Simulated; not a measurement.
**Single-point calculation of C2H6Al (charge +1)**

The run: single-point calculation of C2H6Al, charge +1. Method and program: RKS wB97M-V/def2-TZVPP.

The geometry comes from this level: PBE0-D4/def2-TZVP.

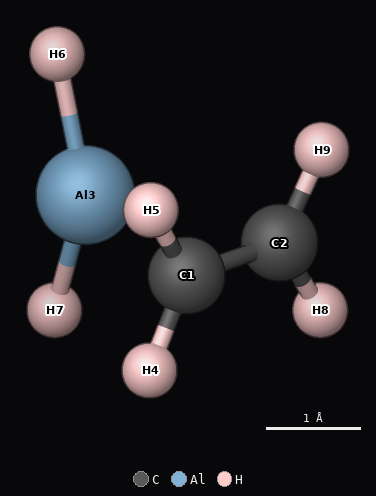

*The input geometry (ball-and-stick view, seen at a tilt; atoms are numbered from 1 in the order of the input). Sticks mark near contacts.*

Bond lengths as drawn: Al–H 1.56 Å, C–C 1.35 Å and C–H 1.09 Å.

Input:
```yaml
crystal:
  periodic: [false, false, false]
  atoms:
    - {symbol: C, position_ang: [-1.031754, 0.161572, -0.094285]}
    - {symbol: C, position_ang: [-0.344528, -0.570619, 0.801584]}
    - {symbol: Al, position_ang: [1.302739, 0.400128, -0.686843]}
    - {symbol: H, position_ang: [-1.419170, -0.285264, -1.008349]}
    - {symbol: H, position_ang: [-1.288040, 1.200632, 0.105682]}
    - {symbol: H, position_ang: [1.809006, 1.704023, -0.003997]}
    - {symbol: H, position_ang: [1.595742, -0.661536, -1.786726]}
    - {symbol: H, position_ang: [-0.156234, -1.630246, 0.637184]}
    - {symbol: H, position_ang: [-0.024932, -0.144407, 1.751027]}
basis:
  gaussian: {orbitals: def2-TZVPP}
total_charge: 1
hamiltonian: {xc: {name: wB97M-V}}
```

Run on 2 threads of Arm Neoverse V1, 23 GiB of memory available, shared host.

Run as:
```bash
dft run in.yaml --threads 2 --pin off --events-out ev --progress --plain --max-ram 4352MiB
```

Log:
```
Functional definition: wB97M-V
  name "wB97M-V"
  cite "Mardirossian & Head-Gordon, J. Chem. Phys. 144, 214110 (2016) doi:10.1063/1.4952647"
  cite "Becke, J. Chem. Phys. 107, 8554 (1997) doi:10.1063/1.475007"
  cite "Vydrov & Van Voorhis, J. Chem. Phys. 133, 244103 (2010) doi:10.1063/1.3521275"
  # Of w^i u^j: cxij and so on, Table III.
  parameter omega = 0.3/bohr
  parameter cx = 0.15
  parameter cx01 = 1.007
  parameter cx10 = 0.259
  parameter css00 = 0.443
  parameter css04 = -1.437
  parameter css10 = -4.535
  parameter css20 = -3.390
  parameter css43 = 4.278
  parameter cos00 = 1.000
  parameter cos10 = 1.358
  parameter cos20 = 2.924
  parameter cos21 = -8.812
  parameter cos60 = -1.390
  parameter cos61 = 9.142
  parameter b = 6.0
  parameter c = 0.01
  gx(w, u) = 1 - cx + cx01*u + cx10*w
  gss(w, u) = css00 + css04*u^4 + css10*w + css20*w^2 + css43*w^4*u^3
  gos(w, u) = cos00 + cos10*w + (cos20 + cos21*u)*w^2 + (cos60 + cos61*u)*w^6
  exchange = spin_sum(e_x_unif_sr(omega)*gx(b97_w, b97_u_x)) + cx*exact_x_sr(omega) + exact_x_lr(omega)
  correlation = spin_sum(e_c_pw_mod_same_spin*gss(b97_w, b97_u_same))
      + integral(e_c_pw_mod_opposite_spin*gos(b97_w_opposite, b97_u_opposite)) + vv10(b, c)
986 factors; their error is unknown
267 factors; integrals over basis functions are off by at most 1.4e-5 eV
mean field evaluation 1: about -8753.4165 eV, gradient 5.1e1 eV
mean field evaluation 2: about -8756.4210 eV, gradient 3.5e1 eV
mean field evaluation 4: about -8759.4029 eV, gradient 2.7e-1 eV
mean field evaluation 8: about -8759.4039 eV, gradient 4.6e-1 eV
mean field evaluation 16: about -8759.4042 eV, gradient 4.0e-5 eV
mean field -8759.40418207 eV, -321.9021663538 hartree, gradient 4.0e-5 eV, S^2 0.000000; 0 other end points of the search recorded, 0 dependent functions left out
reference -8759.40423444 eV, -321.9021682783 hartree; 15, 15 occupied and 173, 173 virtual orbitals, 986 factors
Total energy: -8759.40423444 eV, -321.9021682783 hartree
```

Summary:

```csv
quantity,value
outcome,converged
total energy,−8759.4042 eV
SCF solution under orbital rotations,stable
wall time,8 s (CPU time 15 s)
peak memory,0.48 GiB
```
